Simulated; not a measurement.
System: Hf3N4.

```
Hf N
1.0
     3.27881    0.00000    0.00000
    -1.63941    2.83954    0.00000
     0.00000    0.00000   26.58462
Hf N
9 12
Cartesian
  0.0000 0.0000 5.9092
  1.6394 0.9465 14.7707
  0.0000 1.8930 23.6324
  1.6394 0.9465 2.9522
  0.0000 1.8930 11.8139
  0.0000 0.0000 20.6754
  0.0000 0.0000 0.0000
  1.6394 0.9465 8.8614
  0.0000 1.8930 17.7232
  0.0000 1.8930 7.6657
  0.0000 0.0000 16.5271
  1.6394 0.9465 25.3886
  1.6394 0.9465 5.2124
  0.0000 1.8930 14.0739
  0.0000 0.0000 22.9356
  0.0000 0.0000 3.6490
  1.6394 0.9465 12.5107
  0.0000 1.8930 21.3722
  0.0000 1.8930 1.1960
  0.0000 0.0000 10.0575
  1.6394 0.9465 18.9189
```

Space group R-3m; a point of a scan over the structure, not its minimum; a structure from a database of computed crystals, not necessarily the ambient phase; changed on purpose from its base cell (shift of N5 along [0 0 1], its symmetry partners moved alike: -0.121 A in the relaxed cell; c/a of the conventional cell at fixed volume 8.1080); not relaxed (largest force 1.6 eV/Å); computed pressure about 3 GPa in this cell; PAW files of the earlier set (soft_1).

Computed with DFT PBEsol, scalar-relativistic, plane waves, PAW.

What will maps of the valence pseudo-density and electron localisation function show?

Answer. Hf–N (2.26 Å): the density is about 0.51 e/Å³ at the midpoint; the ELF peaks at about 0.85 in the valence shell of N, 0.7 Å from its nucleus, and is about 0.20 at the midpoint (no shared electron pair shows on this line).

Does the calculation make it a metal, or give it a gap?

Answer. It is gapped, with a Kohn–Sham gap of 0.69 eV on the k-point mesh, an upper bound to the gap of this method.

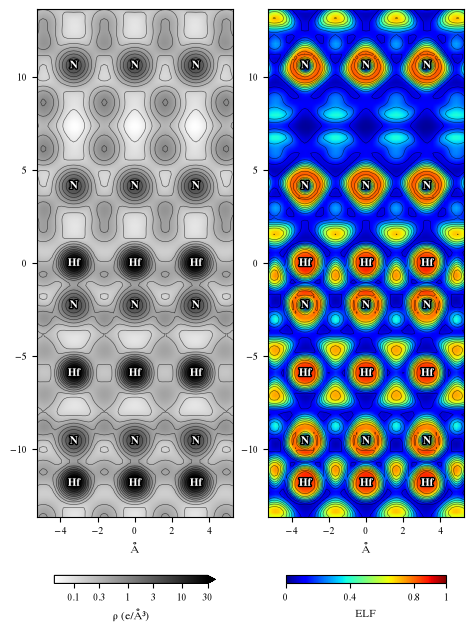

Computed valence pseudo-density and electron localisation function on the (100) plane of the conventional cell, in this order. Atoms just off the plane (Hf, 0.9 Å away and N, 0.9 Å away) can leave unmarked features too.

Timing: the PBEsol single point behind this (7 atoms in its input) took 65 s on 2 threads of Arm Neoverse N1, with a peak memory of 0.65 GiB. Command: `dft run input.yaml --threads 2 --pin off --max-ram 4096MiB --backend cpu --events-out ev --progress --plain --runs-dir out`. The host was shared, so the time is rough. The program was a development build.
